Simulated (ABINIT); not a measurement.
# The band structure of NbAgO₃

NbAgO₃ in the cubic space group Pm3̄m, a = 4.024 Å. These bands were calculated in ABINIT with the LDA functional (a plane-wave cutoff of 1061 eV). Dots are the computed points. Zero is the top of the valence band.

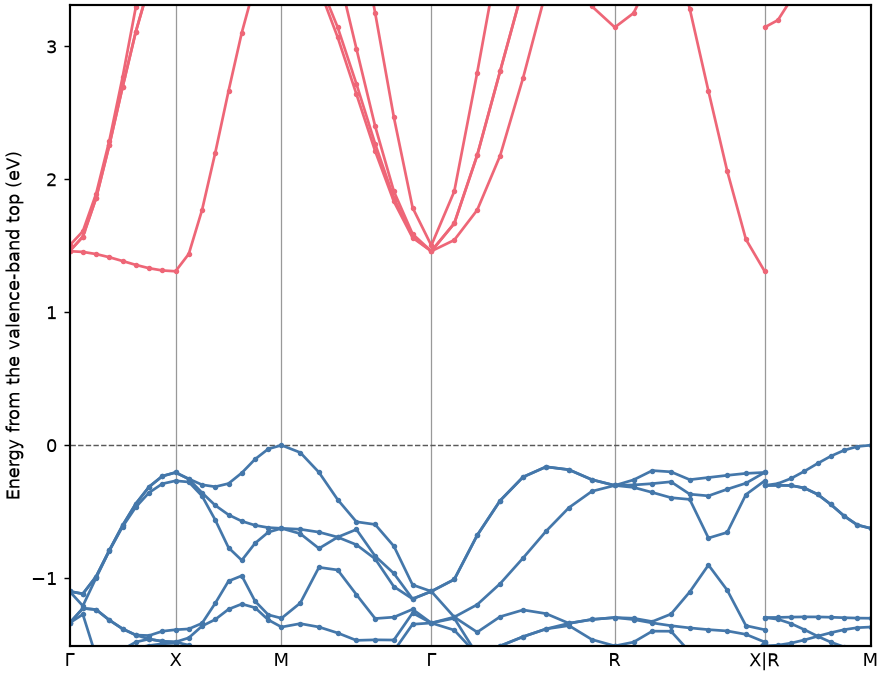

Along this path the valence-band top lies at M and the conduction-band bottom at X. The gap between them is 1.31 eV and indirect; the smallest vertical gap is 1.51 eV, at X. Gaps from LDA tend to fall short of measured ones, often by a third or more. The run leaves out spin–orbit coupling, which splits some of these bands by up to a few tenths of an eV. Whether NbAgO₃ takes this structure at room conditions isn't tested here.

| point | highest filled (eV) | lowest empty (eV) | difference (eV) |
| --- | --- | --- | --- |
| Γ | −1.10 | 1.46 | 2.56 |
| X | −0.20 | 1.31 | 1.51 |
| M | 0.00 | 3.80 | 3.80 |
| R | −0.30 | 3.14 | 3.45 |

Some of these levels lie outside the frame of the plot.

Wall times in the study that this comes from, which may hold more runs than are used here (ABINIT, LDA, NbAgO3, 5 atoms, cutoff 39 Ha), all on 1 thread of Arm Neoverse V1, shared host:

| run | k-mesh | wall time |
| --- | --- | --- |
| SCF | 6×6×6 | 2.6 min |
| bands | – | 2.8 min |

Each time is that of one step. Some steps read the files of earlier runs, which need not all be listed here.
